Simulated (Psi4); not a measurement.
**C2H4O (SMILES C1CO1): wB97X/def2-SVPD**

What is the vertical electron affinity of C2H4O at wB97X/def2-SVPD? 

Program for the calculation: Psi4 1.11.

1 further run of the same task is left out (set aside as unsound or not needed).

**Measured values to compare with.**

From NIST CCCBDB, for the gas: dipole moment 1.89 D.

How close the calculation comes is told below.

## Step 1: The structure to begin with

The species is C2H4O (7 atoms), meant as a singlet with charge 0. SMILES: `C1CO1`. The shape is that of a PBE0-D4/def2-TZVP optimisation.

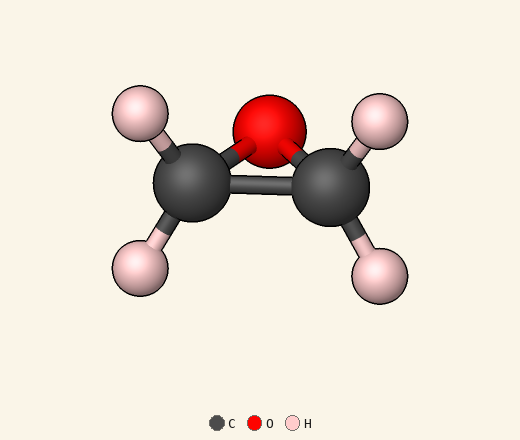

The structure, seen from a chosen angle (carbon dark grey, oxygen red, hydrogen pink).

## Step 2: The energy at wB97X/def2-SVPD

File c2h4o.xyz:

```xyz
7
C2H4O
C     -0.604500    -0.272900    -0.303700
C      0.650000     0.164200     0.297000
O     -0.339900     1.100600    -0.086300
H     -0.619200    -0.584700    -1.344900
H     -1.378400    -0.703100     0.326900
H      0.797000     0.054800     1.368500
H      1.556200     0.173200    -0.303300
```

File c2h4o_ase.py:

```python
import numpy as np
from ase.calculators.psi4 import Psi4
from ase.io import read

atoms = read('c2h4o.xyz')
calc = Psi4(atoms=atoms, method='wb97x', basis='def2-SVPD', memory='1600MB', num_threads=1, charge=0, multiplicity=1, label='c2h4o')
calc.psi4.set_options({'puream': True, 'e_convergence': 1e-09, 'd_convergence': 1e-08, 'scf_type': 'pk', 'dft_radial_points': 99, 'dft_spherical_points': 590})
atoms.calc = calc

print(f'energy: {atoms.get_potential_energy():.6f} eV')
```

Command:

```
$ python c2h4o_ase.py
```

c2h4o.dat, shortened:

```text
[...]
  Running in c1 symmetry.
[...]
  Nuclear repulsion =   75.707398097894185
[...]
  Multiplicity = 1
[...]
  Nalpha       = 12
  Nbeta        = 12
[...]
    Number of basis functions: 95
[...]
   @RKS iter   1:  -153.56347548584660   -2.82944e-01   4.27397e-03 ADIIS/DIIS
[...]
   @RKS iter  10:  -153.64421776372569   -6.67910e-12   4.20460e-09 DIIS
[...]
    Orbital Energies [Eh]
    ---------------------
    Doubly Occupied:
       1A    -19.227906     2A    -10.328154     3A    -10.327888
       4A     -1.209547     5A     -0.796652     6A     -0.758223
       7A     -0.637772     8A     -0.601306     9A     -0.514248
      10A     -0.493916    11A     -0.426706    12A     -0.385987
[...]
  @RKS Final Energy:  -153.64421776372569
   => Energetics <=
    Nuclear Repulsion Energy =             75.7073980978941847
    One-Electron Energy =                -357.6575164967234741
    Two-Electron Energy =                 142.8284834613164094
    DFT Exchange-Correlation Energy =     -14.5225828262127923
    Empirical Dispersion Energy =           0.0000000000000000
    VV10 Nonlocal Energy =                  0.0000000000000000
    Total Energy =                       -153.6442177637256918
[...]
 Multipole Moments:
 ------------------------------------------------------------------------------------
     Multipole            Electronic (a.u.)      Nuclear  (a.u.)        Total (a.u.)
 ------------------------------------------------------------------------------------
 L = 1.  Multiply by 2.5417464519 to convert [e a0] to [Debye]
 Dipole X            :         -0.4851766            0.7182576            0.2330811
 Dipole Y            :          1.5448987           -2.2872290           -0.7423303
 Dipole Z            :         -0.1110500            0.1643550            0.0533050
 Magnitude           :                                                    0.7798862
[...]
```

Standard output:

```text
Memory set to   1.490 GiB by Python driver.
  Threads set to 1 by Python driver.

  Memory set to   1.490 GiB by Python driver.
  Threads set to 1 by Python driver.
energy: -4180.872120 eV
```

Run time: 13 s. Hardware: 1 thread of Intel Xeon 6975P-C (Granite Rapids), shared host; peak memory 0.81 GiB.

## Step 3: The doublet anion: energy and gradient at U-wB97X/def2-SVPD

File calc.py:

```python
import psi4

psi4.set_memory(1600000000)
psi4.set_num_threads(1)
psi4.core.set_output_file('c2h4o.out', False)

m = psi4.geometry("""
-1 2
C     -0.604500    -0.272900    -0.303700
C      0.650000     0.164200     0.297000
O     -0.339900     1.100600    -0.086300
H     -0.619200    -0.584700    -1.344900
H     -1.378400    -0.703100     0.326900
H      0.797000     0.054800     1.368500
H      1.556200     0.173200    -0.303300
units angstrom
symmetry c1
""")

psi4.set_options({
    'basis': 'def2-SVPD',
    'reference': 'uks',
    'puream': True,
    'e_convergence': 1e-09,
    'd_convergence': 1e-08,
    'scf_type': 'pk',
    'dft_radial_points': 99,
    'dft_spherical_points': 590,
    'maxiter': 200,
})

result = psi4.gradient("wb97x", molecule=m)
print('gradient / Eh bohr^-1')
print(result.np.round(6))
```

Command:

```
$ python calc.py
```

c2h4o.out, shortened:

```text
[...]
  Running in c1 symmetry.
[...]
  Nuclear repulsion =   75.707398097894185
[...]
  Multiplicity = 2
[...]
  Nalpha       = 13
  Nbeta        = 12
[...]
    Number of basis functions: 95
[...]
   @UKS iter   1:  -153.21040621862451    7.01258e-02   7.04104e-03 DIIS/ADIIS
[...]
   @UKS iter  20:  -153.55075316654785    1.46940e-10   8.32211e-09 DIIS
[...]
   @S^2 Observed:                7.506426044E-01
[...]
  @UKS Final Energy:  -153.55075316654785
   => Energetics <=
    Nuclear Repulsion Energy =             75.7073980978941847
    One-Electron Energy =                -361.8493435851235063
    Two-Electron Energy =                 147.1402877683168811
    DFT Exchange-Correlation Energy =     -14.5490954476353789
    Empirical Dispersion Energy =           0.0000000000000000
    VV10 Nonlocal Energy =                  0.0000000000000000
    Total Energy =                       -153.5507531665478496
[...]
 Multipole Moments:
 ------------------------------------------------------------------------------------
     Multipole            Electronic (a.u.)      Nuclear  (a.u.)        Total (a.u.)
 ------------------------------------------------------------------------------------
 L = 1.  Multiply by 2.5417464519 to convert [e a0] to [Debye]
 Dipole X            :         -1.1155463            0.7182576           -0.3972886
 Dipole Y            :          3.5495449           -2.2872290            1.2623158
 Dipole Z            :         -0.2555681            0.1643550           -0.0912132
 Magnitude           :                                                    1.3264989
[...]
  -Total Gradient:
     Atom            X                  Y                   Z
    ------   -----------------  -----------------  -----------------
       1       -0.000293745961    -0.003585385565    -0.000421893483
       2        0.002236750519    -0.002673653077     0.000824590294
       3        0.002678400342    -0.008487623728     0.000607362107
       4       -0.003383216297     0.003482173059     0.006571903392
       5        0.002491136893     0.004383339314    -0.006387233342
       6        0.001078668918     0.003889150344    -0.007057519258
       7       -0.004803359118     0.002977233803     0.005863856208
[...]
```

On the terminal:

```text
Memory set to   1.490 GiB by Python driver.
  Threads set to 1 by Python driver.
gradient / Eh bohr^-1
[[-0.000294 -0.003585 -0.000422]
 [ 0.002237 -0.002674  0.000825]
 [ 0.002678 -0.008488  0.000607]
 [-0.003383  0.003482  0.006572]
 [ 0.002491  0.004383 -0.006387]
 [ 0.001079  0.003889 -0.007058]
 [-0.004803  0.002977  0.005864]]
```

Wall time 38 s (1 thread of Intel Xeon 6975P-C (Granite Rapids), shared host); peak memory 0.81 GiB.

## Step 4: Results

At wB97X/def2-SVPD:

| quantity | value |
| --- | --- |
| singlet C2H4O: total energy | -153.64422 Eh |
| singlet C2H4O: dipole moment | 1.98 D |
| singlet C2H4O: HOMO energy | -10.50 eV |
| singlet C2H4O: LUMO energy | 2.83 eV |
| singlet C2H4O: HOMO–LUMO gap | 13.33 eV |
| doublet anion: total energy | -153.55075 Eh |
| doublet anion: HOMO energy (highest over α and β) | 2.40 eV |
| doublet anion: LUMO energy (lowest over α and β) | 6.20 eV |
| doublet anion: ⟨S²⟩ | 0.751 |
| doublet anion: largest force on an atom | 0.459 eV/Å |
| vertical electron affinity (to the doublet anion) | -2.543 eV |

**Reading.** The anion lies 2.54 eV (59 kcal/mol) above the neutral: the electron isn't bound at this level, and such a value depends on the basis. At wB97X/def2-SVPD: The measured dipole moment is 1.89 D (NIST CCCBDB); the computed value is 0.09 D (5 %) too high. The HOMO (doublet anion) lies at positive energy, 2.40 eV; only total energies tell whether the electron is bound.
